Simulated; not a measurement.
**Diffusion barrier of Li in Si**

How high is the barrier in Si when interstitial Li hops to an equivalent place? Supercell of 16 sites with charge +1; relaxed ends, then a climbing-image band.

Method: DFT LDA, scalar-relativistic, plane waves, PAW.

**1. The system as given**

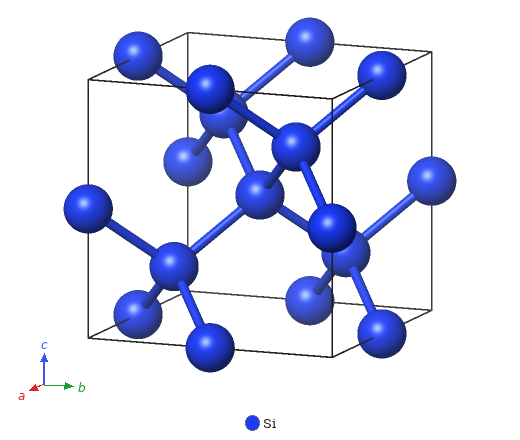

Start, viewed slightly off an axis; silicon blue. The cell drawn here is the conventional one.

Coordinates:

```xyz
2
Lattice="0.0000 2.7219 2.7219 2.7219 0.0000 2.7219 2.7219 2.7219 0.0000" Properties=species:S:1:pos:R:3 pbc="T T T"
Si    4.0828    4.0828    4.0828
Si    2.7219    2.7219    2.7219
```

Source of the structure: the Materials Project (structure only).

**2. A first look at the start**

Input file input.yaml:

```yaml
crystal:
  lattice:
    - [0.0, 2.72185119, 2.72185119]
    - [2.72185119, 0.0, 2.72185119]
    - [2.72185119, 2.72185119, 0.0]
  atoms:
    - { symbol: Si, position: [0.75, 0.75, 0.75] }
    - { symbol: Si, position: [0.5, 0.5, 0.5] }
basis:
  ecutwfc: 420
kpoints:
  mp_grid: { grid: [6, 6, 6] }
hamiltonian:
  xc: lda
scf:
  occupations: { method: gaussian, width: 0.1 }
output:
  forces: true
  stress: true
  eigenvalues: true
```

Command:

```sh
dft run input.yaml --threads 4 --pin off --max-ram 10240MiB --backend cpu --events-out ev --progress --plain --runs-dir out
```

What it wrote, cut to the lines that bear on the results:

```text
Warning: RAYON_NUM_THREADS=4 ignored (pool sized by the plan → 4); use --threads N
[...]
Pseudopotentials: kind: paw
Pseudopotential: Si, paw, valence charge 4, recommended cutoff 420 eV (normal), Si.paw
Functional definition: SPW92
[...]
Crystal: 2 atoms, lattice volume = 40.330 Å³
Basis set: ecut = 420 eV, 749 PW (Γ)
Bands: 8, of which v1, the nominal top of the filled ones, is band 4 counted from 1 (3 counted from 0)
Symmetry: 48 space group operations
Space group: Fd-3m (ITA 227), of the structure as read, at distance tolerance 3.4e-5 Å
k-points: 16 of 216
[...]
SCF iter   1: F=—  HF=-1217.265494 eV  |F-HF|=—  |Δ(HF+E_count)|=         —  Δρ=4.05e-3  dr2=3.97e-3  ethr=1.77e-3  ⟨swp⟩=5.6  Hψ=1092  notcnv=0
[...]
SCF iter   6: F=-1217.264650 eV  HF=-1217.264650 eV  |F-HF|=6.82e-13  |Δ(HF+E_count)|=   2.73e-9  Δρ=1.64e-7  dr2=5.60e-12  ethr=1.28e-10  ⟨swp⟩=2.0  Hψ=419  notcnv=0
[...]
SCF converged after 6 iterations
Free energy (F): -1217.264650 eV
[...]
E sigma→0 (E₀):  -1217.264650 eV
Entropy (-TS):   -0.000000 eV (-0.000 meV/atom)
Fermi energy:    6.284612 eV
[...]
--- Forces (eV/Å), atoms counted from 1 ---
  atom   1  Si    -0.00000000    -0.00000000    -0.00000000
  atom   2  Si    -0.00000000    -0.00000000     0.00000000
[...]
--- Stress (GPa, compression-positive) ---
       -2.059014      -0.000000       0.000000
        0.000000      -2.059014       0.000000
        0.000000      -0.000000      -2.059014
  P = ⅓ Tr σ = -2.0590 GPa (-20.590 kbar)
--- Band table (eV; the first three rows and the last of 16) ---
  k-point 0: bands = ["-5.9335", "5.9849", "5.9849", "5.9849", "8.5038", "8.5038", "8.5038", "9.0834"]
[...]
```

It took 0.69 s on 4 threads of Arm Neoverse V2, shared host; peak memory 0.25 GiB.

Read-out: pressure -2.1 GPa, largest force 0.00 eV/Å, gap on this mesh 0.61 eV. The gap decides the next run's mesh: 8×8×8 points and a smearing of 0.02 eV.

**3. Full relaxation**

input.yaml, as its differences from that of step 2:

```diff
@@ -11,3 +11,3 @@
 kpoints:
-  mp_grid: { grid: [6, 6, 6] }
+  mp_grid: { grid: [8, 8, 8] }
 hamiltonian:
@@ -15,3 +15,3 @@
 scf:
-  occupations: { method: gaussian, width: 0.1 }
+  occupations: { method: gaussian, width: 0.02 }
 output:
@@ -20 +20,10 @@
   eigenvalues: true
+  write_density: true
+  write_potential: true
+  elf: true
+  volumetric_format: npy
+relax:
+  adjacent_minimum: "off"
+  f_tol: 0.005
+  max_steps: 80
+  cell: { stress_tol: 0.05 }
```

Command:

```sh
dft run input.yaml --threads 4 --pin off --max-ram 10240MiB --backend cpu --events-out ev --progress --plain --runs-dir out
```

What it wrote:

```text
Warning: RAYON_NUM_THREADS=4 ignored (pool sized by the plan → 4); use --threads N
Engine: dft, aarch64-unknown-linux-gnu
[... 3 set-up lines as earlier in the session ...]
  exchange = slater_x
  correlation = pw_c
Crystal: 2 atoms, lattice volume = 40.330 Å³
Basis set: ecut = 420 eV, 749 PW (Γ)
Bands: 8, of which v1, the nominal top of the filled ones, is band 4 counted from 1 (3 counted from 0)
[... 2 set-up lines as earlier in the session ...]
k-points: 29 of 512
Non-local potential: Si, projectors of the file, l = 0: 2, l = 1: 2, l = 2: 2
PAW form: soft (Blöchl's): semilocal exchange-correlation on the pseudo side does not see the compensation charge
PAW frozen core: Si, regenerated for the run's functional, and the local potential with it (the file was generated under x = pbe(κ = 0.804, μ = 0.2195149727645171), c = pbe(β = 0.06672455060314922))
PAW one-centre angular grid: Si, 110 points (default); XC on 64 Gauss nodes
Initial density: superposition of atomic densities (neutral atoms: chi_scale 0, normalization atom), corrected by the library's trained network
Initial wavefunctions: pseudopotential atomic-orbital guess
Functional: x = slater, c = lda
SCF iter   1: F=—  HF=-1217.286885 eV  |F-HF|=—  |Δ(HF+E_count)|=         —  Δρ=4.26e-3  dr2=4.35e-3  ethr=1.77e-3  ⟨swp⟩=6.2  Hψ=2110  notcnv=0
preconditioner: auto → none  [insulator: Δε(μ)=0.531 eV  Ē_g=9.377 eV  σ=0.020 eV  W_gap=1.00  n_scr=8 (ndim 8)  ℏωp=16.5 eV  f_vac=0.000  D(μ)=0.00/eV (n_scr^D=0)  ε∞_Penn≈4.1]
SCF iter   2: F=—  HF=-1217.286362 eV  |F-HF|=—  |Δ(HF+E_count)|=   5.23e-4  Δρ=1.97e-3  dr2=9.21e-4  ethr=5.44e-5  ⟨swp⟩=2.1  Hψ=541  notcnv=0
SCF iter   3: F=—  HF=-1217.286196 eV  |F-HF|=—  |Δ(HF+E_count)|=   1.66e-4  Δρ=8.31e-5  dr2=2.71e-6  ethr=1.15e-5  ⟨swp⟩=1.2  Hψ=244  notcnv=0
SCF iter   4: F=—  HF=-1217.286199 eV  |F-HF|=—  |Δ(HF+E_count)|=   3.19e-6  Δρ=2.88e-5  dr2=3.78e-7  ethr=3.39e-8  ⟨swp⟩=2.1  Hψ=348  notcnv=0
iter 5 did not close the SCF: its close was put off for the readings that it lacked (scf_convergence_deferred on its scf_iter line)
SCF iter   5: F=-1217.286199 eV  HF=-1217.286199 eV  |F-HF|=8.46e-9  |Δ(HF+E_count)|=   1.39e-7  Δρ=8.08e-6  dr2=1.96e-8  ethr=4.72e-9  ⟨swp⟩=2.0  Hψ=348  notcnv=0
SCF iter   6: F=-1217.286199 eV  HF=-1217.286199 eV  |F-HF|=6.59e-12  |Δ(HF+E_count)|=   5.95e-9  Δρ=2.17e-7  dr2=1.49e-11  ethr=2.45e-10  ⟨swp⟩=5.0  Hψ=1147  notcnv=0
SCF 1 converged in 6 iterations: F = -1217.286199 eV  dr2 = 1.49e-11
relax step   1: F+E_penalty+E_count = -1217.28619870 eV  Δ(F+E_penalty+E_count) = +0.000e0 eV  max|allowed force component| = 6.476e-17 eV/Å  Δτ_max = 0.0000 Å  P = -2.114 GPa  Ω = 40.330 Å³  (6 SCF iters, accepted)
Crystal: 2 atoms, lattice volume = 39.630 Å³
Initial density: handed on by an earlier stage of this run
Initial wavefunctions: those handed on with the density
iter 1 solved again at ethr=8.53e-6 eV; its pass at ethr=3.10e-3 eV (dr2=6.83e-4 eV) is discarded
SCF iter   1: F=—  HF=-1217.292481 eV  |F-HF|=—  |Δ(HF+E_count)|=         —  Δρ=1.11e-3  dr2=7.08e-4  ethr=8.53e-6  ⟨swp⟩=2.2  Hψ=2178  notcnv=0
preconditioner: auto → none  [insulator: Δε(μ)=0.513 eV  Ē_g=9.465 eV  σ=0.020 eV  W_gap=1.00  n_scr=8 (ndim 8)  ℏωp=16.7 eV  f_vac=0.000  D(μ)=0.00/eV (n_scr^D=0)  ε∞_Penn≈4.1]
SCF iter   2: F=—  HF=-1217.292215 eV  |F-HF|=—  |Δ(HF+E_count)|=   2.66e-4  Δρ=3.94e-4  dr2=7.62e-5  ethr=8.53e-6  ⟨swp⟩=2.0  Hψ=330  notcnv=0
SCF iter   3: F=—  HF=-1217.292185 eV  |F-HF|=—  |Δ(HF+E_count)|=   2.98e-5  Δρ=4.92e-5  dr2=6.88e-7  ethr=9.53e-7  ⟨swp⟩=2.0  Hψ=348  notcnv=0
SCF iter   4: F=-1217.292185 eV  HF=-1217.292185 eV  |F-HF|=2.69e-10  |Δ(HF+E_count)|=   1.23e-7  Δρ=2.09e-6  dr2=1.53e-9  ethr=2.50e-9  ⟨swp⟩=9.3  Hψ=1696  notcnv=0
SCF 2 converged in 4 iterations: F = -1217.292185 eV  dr2 = 1.53e-9
relax step   2: F+E_penalty+E_count = -1217.29218534 eV  Δ(F+E_penalty+E_count) = -5.987e-3 eV  max|allowed force component| = 6.939e-17 eV/Å  Δτ_max = 0.0000 Å  P = -0.518 GPa  Ω = 39.630 Å³  energy of the carried Pulay correction = +1.885e-4 eV  (4 SCF iters, dr2 threshold 2.00e-7 eV, accepted)
Crystal: 2 atoms, lattice volume = 39.408 Å³
iter 1 solved again at ethr=9.08e-7 eV; its pass at ethr=3.10e-3 eV (dr2=7.26e-5 eV) is discarded
SCF iter   1: F=—  HF=-1217.292624 eV  |F-HF|=—  |Δ(HF+E_count)|=         —  Δρ=3.62e-4  dr2=7.50e-5  ethr=9.08e-7  ⟨swp⟩=1.9  Hψ=2100  notcnv=0
preconditioner: auto → none  [insulator: Δε(μ)=0.495 eV  Ē_g=9.489 eV  σ=0.020 eV  W_gap=1.00  n_scr=8 (ndim 8)  ℏωp=16.7 eV  f_vac=0.000  D(μ)=0.00/eV (n_scr^D=0)  ε∞_Penn≈4.1]
SCF iter   2: F=—  HF=-1217.292596 eV  |F-HF|=—  |Δ(HF+E_count)|=   2.81e-5  Δρ=1.28e-4  dr2=8.04e-6  ethr=9.08e-7  ⟨swp⟩=2.0  Hψ=331  notcnv=0
SCF iter   3: F=-1217.292593 eV  HF=-1217.292593 eV  |F-HF|=1.67e-8  |Δ(HF+E_count)|=   3.02e-6  Δρ=1.61e-5  dr2=7.31e-8  ethr=2.50e-9  ⟨swp⟩=7.2  Hψ=1607  notcnv=0
SCF 3 converged in 3 iterations: F = -1217.292593 eV  dr2 = 7.31e-8
relax step   3: F+E_penalty+E_count = -1217.29259261 eV  Δ(F+E_penalty+E_count) = -4.073e-4 eV  max|allowed force component| = 3.932e-17 eV/Å  Δτ_max = 0.0000 Å  P = +0.020 GPa  Ω = 39.408 Å³  energy of the carried Pulay correction = +2.490e-4 eV  (3 SCF iters, dr2 threshold 2.00e-7 eV, accepted)
Initial wavefunctions: pseudopotential atomic-orbital guess (no wavefunctions were taken with the density)
iter 1 solved again at ethr=1.06e-7 eV; its pass at ethr=3.10e-3 eV (dr2=8.45e-6 eV) is discarded
SCF iter   1: F=—  HF=-1217.292355 eV  |F-HF|=—  |Δ(HF+E_count)|=         —  Δρ=2.67e-5  dr2=9.16e-8  ethr=1.06e-7  ⟨swp⟩=3.0  Hψ=2826  notcnv=0
preconditioner: auto → none  [insulator: Δε(μ)=0.491 eV  Ē_g=9.487 eV  σ=0.020 eV  W_gap=1.00  n_scr=8 (ndim 8)  ℏωp=16.7 eV  f_vac=0.000  D(μ)=0.00/eV (n_scr^D=0)  ε∞_Penn≈4.1]
SCF iter   2: F=—  HF=-1217.292355 eV  |F-HF|=—  |Δ(HF+E_count)|=   4.75e-7  Δρ=1.32e-5  dr2=2.16e-8  ethr=1.15e-9  ⟨swp⟩=1.1  Hψ=236  notcnv=0
SCF iter   3: F=—  HF=-1217.292355 eV  |F-HF|=—  |Δ(HF+E_count)|=   1.35e-8  Δρ=3.88e-7  dr2=2.41e-11  ethr=2.70e-10  ⟨swp⟩=1.0  Hψ=236  notcnv=0
SCF iter   4: F=-1217.292355 eV  HF=-1217.292355 eV  |F-HF|=2.27e-13  |Δ(HF+E_count)|=  2.41e-11  Δρ=7.90e-8  dr2=7.64e-13  ethr=1.00e-12  ⟨swp⟩=6.2  Hψ=1022  notcnv=0
SCF 4 converged in 4 iterations: F = -1217.292355 eV  dr2 = 7.64e-13
relax step   4: F+E_penalty+E_count = -1217.29235526 eV  Δ(F+E_penalty+E_count) = +2.374e-4 eV  max|allowed force component| = 1.156e-16 eV/Å  Δτ_max = 0.0000 Å  P = +0.012 GPa  Ω = 39.408 Å³  stress off target by 1.16e-2 GPa  SCF on the basis re-selected at this cell (its energy is not comparable with the rows above)  (4 SCF iters)
basis re-selected at this cell: Δ(F+E_penalty+E_count) = +2.374e-4 eV, ΔP = -0.008 GPa vs the last step (what re-selecting the basis moved, of the pressure what is left beyond the Pulay correction that the steps carried, after the strain that the cell walked since its last selection, with what the two solves' SCF thresholds leave and, on support functions, any second-order correction that the steps lacked; it is no measure of the basis error at this ecutwfc). This SCF's stress stands 1.16e-2 GPa from its target on what of the cell is left free (relax.cell.stress_tol is 5.00e-2 GPa) and its largest allowed force component is 1.16e-16 eV/Å (relax.f_tol is 5.00e-3 eV/Å): within both
SCF converged after 4 iterations
Free energy (F): -1217.292355 eV
Harris-Foulkes:  -1217.292355 eV  (|F-HF|=2.27e-13)
Internal energy: -1217.292355 eV  (E = F + TS)
E sigma→0 (E₀):  -1217.292355 eV
Fermi energy:    6.465677 eV
--- Per-component energies (eV) ---
  E_band       = 8.809584
  E_kinetic    = 81.489061
  E_local      = -55.931838  (includes V_loc(G=0)·N_el)
  E_nonlocal   = 54.261932
  E_hartree    = 14.698963
  E_xc         = -109.860479
  E_vxc        = -94.576196  (∫ρ·V_xc dr)
  E_paw        = -972.370245  (= ΣΔE_a)
  E_vpaw       = -5.831314  (= ΣTr[D̂ρ^β])
  E_aug_tail   = 0.000011  (compensation charges beyond the density's cutoff)
  E_ewald      = -229.748422
  E_core_change = 0.168661  (= ΣΔE_core)
  E_smearing   = -0.000000  (= −TS)
  E_closure    = -0.000000  (closes the sum)
  Σ components = -1217.292355   (vs F -1217.292355, Δ=0.00e0)
--- Forces (eV/Å), atoms counted from 1 ---
  atom   1  Si     0.00000000     0.00000000     0.00000000
  atom   2  Si    -0.00000000    -0.00000000    -0.00000000
  max |Σ_I F_I| component: 5.09e-17 eV/Å
--- Stress (GPa, compression-positive) ---
        0.011642      -0.000000       0.000000
       -0.000000       0.011642      -0.000000
        0.000000      -0.000000       0.011642
  P = ⅓ Tr σ = 0.0116 GPa (0.116 kbar)
--- Band table (eV; the first three rows and the last of 29) ---
  k-point 0: bands = ["-5.8542", "6.2205", "6.2205", "6.2205", "8.7527", "8.7527", "8.7527", "9.5835"]
  k-point 1: bands = ["-5.6472", "4.6002", "5.9264", "5.9264", "8.6827", "9.1830", "9.1830", "10.9249"]
  k-point 2: bands = ["-5.0428", "2.2444", "5.4511", "5.4511", "8.1950", "9.6980", "9.6980", "13.1023"]
  k-point 28: bands = ["-1.4793", "-1.4793", "2.2757", "2.2757", "10.4031", "10.4031", "11.1977", "11.1977"]
--- Relaxed structure (3 steps of the walk, 3 accepted, 1 SCFs on fresh bases) ---
  F+E_penalty+E_count = -1217.29235526 eV   max|allowed force component| = 1.156e-16 eV/Å   (the final SCF, on the basis selected at the relaxed cell)
  cell:  # Å, volume = 39.4085 Å³
    - [2.038148813158236e-34, 2.7009711365165794, 2.7009711365165794]
    - [2.7009711365165794, -1.5286116098686772e-34, 2.7009711365165794]
    - [2.7009711365165794, 2.7009711365165794, 3.566760423026913e-34]
  atoms:
    - { symbol: Si, position: [0.75, 0.75, 0.75] }
    - { symbol: Si, position: [0.5, 0.5, 0.5] }
```

It took 0.89 s on 4 threads of Arm Neoverse V2, shared host; peak memory 0.28 GiB.

Step by step:

```
step  energy from step 1 (eV/cell)  largest force component (eV/Å)  pressure (GPa)  volume (Å³)
   1                        0.0000                          0.0000           -2.11        40.33
   2                       -0.0060                          0.0000           -0.52        39.63
   3                       -0.0064                          0.0000            0.02        39.41
   4                       -0.0062                          0.0000            0.01        39.41
```

Step 1 is the start. Step 4 repeats the geometry before it on a plane-wave basis chosen anew for that cell, so its energy need not be comparable with the rows above.

Lengths and angles in the start's conventional setting:

|  | before | after | change |
| --- | --- | --- | --- |
| a (Å) | 5.444 | 5.402 | -0.8 % |
| b (Å) | 5.444 | 5.402 | -0.8 % |
| c (Å) | 5.444 | 5.402 | -0.8 % |
| volume (Å³/atom) | 20.16 | 19.70 | -2.3 % |
| shortest distance (Å) | 2.357 | 2.339 | -0.8 % |
| space group (0.01 Å) | Fd-3m | Fd-3m | same |

The run keeps the 48 symmetry operations of the start, so it could not have lowered the symmetry.

Axes a, b and c in the maps are those of this run's conventional cell (a, b, c = 5.402, 5.402, 5.402 Å).

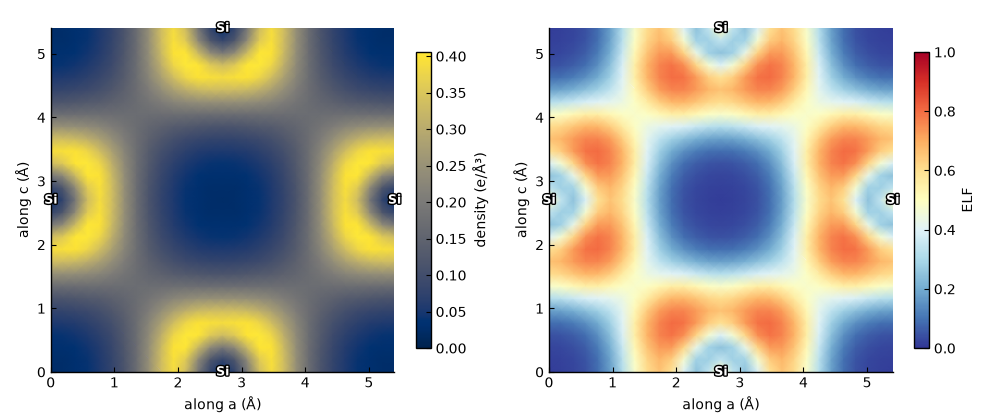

Density (left) and ELF (right) in a lattice plane of the grid's cell (edges 5.40 and 5.40 Å, at 0.000 of the third edge), which holds Si. Only atoms in the plane are labelled. Both are smooth fields of the valence electrons: close to the nuclei they are not physical.

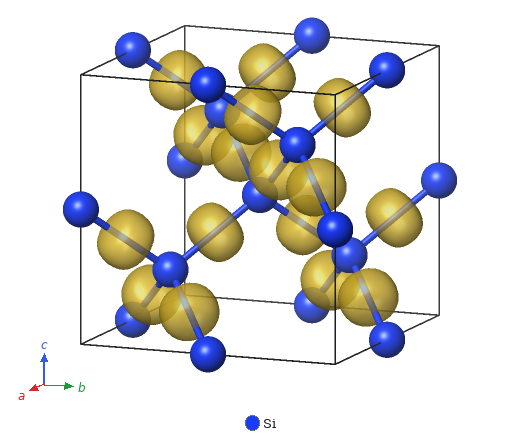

Surface of ELF = 0.85, drawn in one cell.

The highest ELF values outside the cores: 0.95 on the Si–Si line, 1.0 Å from Si.

**4. Relaxing again on a mesh for the new cell**

Input file input.yaml:

```yaml
crystal:
  lattice:
    - [0.0, 2.7009711365, 2.7009711365]
    - [2.7009711365, 0.0, 2.7009711365]
    - [2.7009711365, 2.7009711365, 0.0]
  atoms:
    - { symbol: Si, position: [0.75, 0.75, 0.75] }
    - { symbol: Si, position: [0.5, 0.5, 0.5] }
basis:
  ecutwfc: 420
kpoints:
  mp_grid: { grid: [12, 12, 12] }
hamiltonian:
  xc: lda
scf:
  occupations: { method: gaussian, width: 0.02 }
output:
  forces: true
  stress: true
  eigenvalues: true
relax:
  adjacent_minimum: "off"
  f_tol: 0.005
  max_steps: 80
  cell: { stress_tol: 0.05 }
```

Command:

```sh
dft run input.yaml --threads 4 --pin off --max-ram 10240MiB --backend cpu --events-out ev --progress --plain --runs-dir out
```

What it wrote, cut to the lines that bear on the results:

```text
Warning: RAYON_NUM_THREADS=4 ignored (pool sized by the plan → 4); use --threads N
[...]
[... 3 set-up lines as earlier in the session ...]
[...]
Crystal: 2 atoms, lattice volume = 39.408 Å³
Basis set: ecut = 420 eV, 749 PW (Γ)
Bands: 8, of which v1, the nominal top of the filled ones, is band 4 counted from 1 (3 counted from 0)
[... 2 set-up lines as earlier in the session ...]
k-points: 72 of 1728
[...]
SCF iter   1: F=—  HF=-1217.297307 eV  |F-HF|=—  |Δ(HF+E_count)|=         —  Δρ=4.22e-3  dr2=4.14e-3  ethr=1.77e-3  ⟨swp⟩=6.2  Hψ=5261  notcnv=0
[...]
E sigma→0 (E₀):  -1217.296563 eV
Fermi energy:    6.440235 eV
[...]
--- Forces (eV/Å), atoms counted from 1 ---
  atom   1  Si    -0.00000000     0.00000000     0.00000000
  atom   2  Si     0.00000000    -0.00000000     0.00000000
[...]
--- Stress (GPa, compression-positive) ---
        0.003452       0.000000       0.000000
        0.000000       0.003452       0.000000
       -0.000000       0.000000       0.003452
  P = ⅓ Tr σ = 0.0035 GPa (0.035 kbar)
--- Band table (eV; the first three rows and the last of 72) ---
  k-point 0: bands = ["-5.8556", "6.2187", "6.2187", "6.2187", "8.7517", "8.7517", "8.7517", "9.5817"]
[...]
--- Relaxed structure (1 steps of the walk, 1 accepted, 1 SCFs on fresh bases) ---
  F+E_penalty+E_count = -1217.29656280 eV   max|allowed force component| = 9.252e-18 eV/Å   (the final SCF, on the basis selected at the relaxed cell)
  cell:  # Å, volume = 39.4085 Å³
    - [0.0, 2.7009711365, 2.7009711365]
    - [2.7009711365, 0.0, 2.7009711365]
    - [2.7009711365, 2.7009711365, 0.0]
  atoms:
    - { symbol: Si, position: [0.75, 0.75, 0.75] }
    - { symbol: Si, position: [0.5, 0.5, 0.5] }
```

Run time: 0.91 s. Hardware: 4 threads of Arm Neoverse V2, shared host; peak memory 0.31 GiB.

Step by step:

| step | energy from step 1 (eV/cell) | largest force component (eV/Å) | pressure (GPa) | volume (Å³) |
| --- | --- | --- | --- | --- |
| 1 | 0.0000 | 0.0000 | 0.00 | 39.41 |
| 2 | 0.0000 | 0.0000 | 0.00 | 39.41 |

Step 1 is the start. Step 2 repeats the geometry before it on a plane-wave basis chosen anew for that cell, so its energy need not be comparable with the rows above.

Lengths and angles in the start's conventional setting:

|  | before | after | change |
| --- | --- | --- | --- |
| a (Å) | 5.402 | 5.402 | 0.0 % |
| b (Å) | 5.402 | 5.402 | 0.0 % |
| c (Å) | 5.402 | 5.402 | 0.0 % |
| volume (Å³/atom) | 19.70 | 19.70 | 0.0 % |
| shortest distance (Å) | 2.339 | 2.339 | 0.0 % |
| space group (0.01 Å) | Fd-3m | Fd-3m | same |

The run keeps the 48 symmetry operations of the start, so it could not have lowered the symmetry.

**5. Changed: xc_grid 4, n_extra_bands 8, accuracy medium, ecutwfc left out**

input.yaml, as its differences from that of step 4:

```diff
@@ -9,3 +9,3 @@
 basis:
-  ecutwfc: 420
+  xc_grid: 4
 kpoints:
@@ -16,10 +16,7 @@
   occupations: { method: gaussian, width: 0.02 }
+  n_extra_bands: 8
 output:
   forces: true
+  eigenvalues: true
   stress: true
-  eigenvalues: true
-relax:
-  adjacent_minimum: "off"
-  f_tol: 0.005
-  max_steps: 80
-  cell: { stress_tol: 0.05 }
+accuracy: medium
```

Command:

```sh
dft run input.yaml --threads 4 --pin off --max-ram 10240MiB --backend cpu --events-out ev --progress --plain --runs-dir out
```

What it wrote, cut to the lines that bear on the results:

```text
Warning: RAYON_NUM_THREADS=4 ignored (pool sized by the plan → 4); use --threads N
scf.n_extra_bands = 8 over 4 filled bands (N_el = 8.0): the run solves 12 bands
[...]
[... 3 set-up lines as earlier in the session ...]
[...]
Crystal: 2 atoms, lattice volume = 39.408 Å³
Basis set: ecut = 420 eV, 749 PW (Γ), exchange–correlation on 108×108×108 points (64 copies of the dense FFT grid, shifted against one another)
Bands: 12, of which v1, the nominal top of the filled ones, is band 4 counted from 1 (3 counted from 0)
[... 2 set-up lines as earlier in the session ...]
k-points: 72 of 1728
[...]
SCF iter   1: F=—  HF=-1217.297527 eV  |F-HF|=—  |Δ(HF+E_count)|=         —  Δρ=4.24e-3  dr2=4.16e-3  ethr=1.77e-3  ⟨swp⟩=6.2  Hψ=6538  notcnv=0  defer=6
[...]
SCF iter   6: F=-1217.296563 eV  HF=-1217.296563 eV  |F-HF|=1.96e-11  |Δ(HF+E_count)|=  3.58e-10  Δρ=3.64e-7  dr2=4.22e-11  ethr=1.71e-11  ⟨swp⟩=5.5  Hψ=4016  notcnv=0
[...]
SCF converged after 6 iterations
Free energy (F): -1217.296563 eV
[...]
E sigma→0 (E₀):  -1217.296563 eV
Fermi energy:    6.440232 eV
[...]
--- Forces (eV/Å), atoms counted from 1 ---
  atom   1  Si     0.00000000     0.00000000     0.00000000
  atom   2  Si    -0.00000000    -0.00000000     0.00000000
[...]
--- Stress (GPa, compression-positive) ---
        0.003439      -0.000000       0.000000
        0.000000       0.003439      -0.000000
       -0.000000       0.000000       0.003439
  P = ⅓ Tr σ = 0.0034 GPa (0.034 kbar)
--- Band table (eV; the first three rows and the last of 72) ---
  k-point 0: bands = ["-5.8556", "6.2187", "6.2187", "6.2187", "8.7517", "8.7517", "8.7517", "9.5817", "13.9569", "13.9610", "13.9610", "17.3806"]
[...]
```

Wall time 0.53 s (4 threads of Arm Neoverse V2, shared host); peak memory 0.32 GiB.

```
    run     ending  energy change  pressure (GPa)  gap (eV)  force (eV/Å)  cycles    time
 step 4  converged              0             0.0      0.44          0.00       -  0.91 s
variant  converged   0.0 meV/atom             0.0      0.44          0.00       6  0.53 s
```

Changing the numerical grids, band count and accuracy level leaves the energy as it was (0.0 meV/atom).

(Part 1 of 2 ends here.)
